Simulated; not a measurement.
Fermi surface of one free-standing YCl layer cut from the bulk crystal (space group of the slab cell P-3m1) from first principles.

The calculation's input:

```yaml
crystal:
  lattice:
    - [3.75230125, 0.0, 0.0]
    - [-1.87615062, 3.2495882, 0.0]
    - [0.0, 0.0, 19.149085]
  atoms:
    - { symbol: "Y", position: [0.66666667, 0.33333333, 0.57210505] }
    - { symbol: "Y", position: [0.33333333, 0.66666667, 0.42789495] }
    - { symbol: Cl, position: [0.0, 0.0, 0.33944181] }
    - { symbol: Cl, position: [0.0, 0.0, 0.66055819] }
basis:
  ecutwfc: 420
kpoints:
  mp_grid: { grid: [24, 24, 1] }
hamiltonian:
  xc: pbe
scf:
  occupations: { method: gaussian, width: 0.05 }
output:
  forces: true
  eigenvalues: true
  eigenstates:
    nscf_kmesh: { grid: [54, 54, 1] }
    top_band: c6
    de_dk: true
    localisation: true
checkpoint:
  write: ck
  compress: false
  write_wavefunctions: false
  write_every: 100000
```

Command:

```sh
dft run input.yaml --threads 1 --pin off --max-ram 3072MiB --backend cpu --events-out ev --progress --plain --runs-dir out
```

Method: DFT PBE, scalar-relativistic, plane waves, PAW; levels and slopes on a dense k mesh at the converged density. No spin polarisation. Mesh 54×54×1, interpolated with the band slopes. Unrelaxed database geometry (largest force 0.3 eV/Å).

Two bands cross the Fermi level. The density of states at the Fermi level is 14 states/eV per primitive cell.

Band 18: six hole pockets on the K–Γ line (each 1.1 % of the zone); mean Fermi speed 0.45 × 10⁵ m/s.
Band 19: three electron pockets centred at M (each 2.2 % of the zone); weight Y (92 %) and Cl (8 %).
Weights are shares of the states' density in the atoms' Voronoi cells.
The shape of the surface of all these bands changes its kind within 0.04 eV of this level, so small parts may appear, vanish, join or separate.

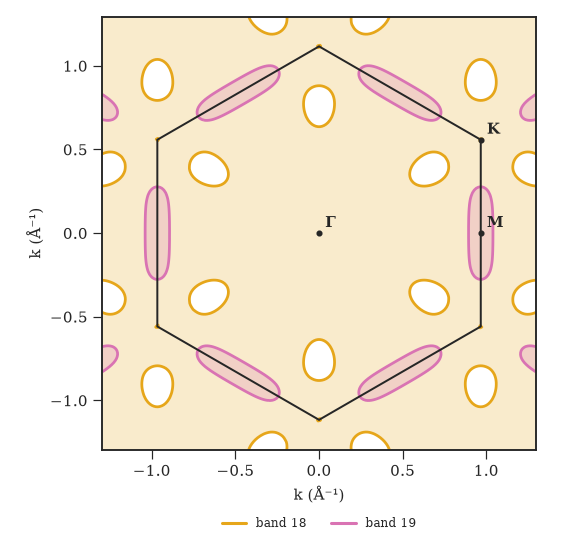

Contours mark where each band crosses the level; filled states are shaded.

Spin-orbit coupling is left out; with Y it can split, shift or remove sheets. Band 19 ends within 0.03 eV of the Fermi level, so pockets and density of states there aren't settled. Necks and pockets thinner than about two mesh steps aren't resolved, so separate pockets may in truth be joined.

The run behind this (4 atoms in its input) needed 71 s (wall time) on one thread of Arm Neoverse V2, with a peak memory of 0.93 GiB. The host was shared, and the program was a development build.
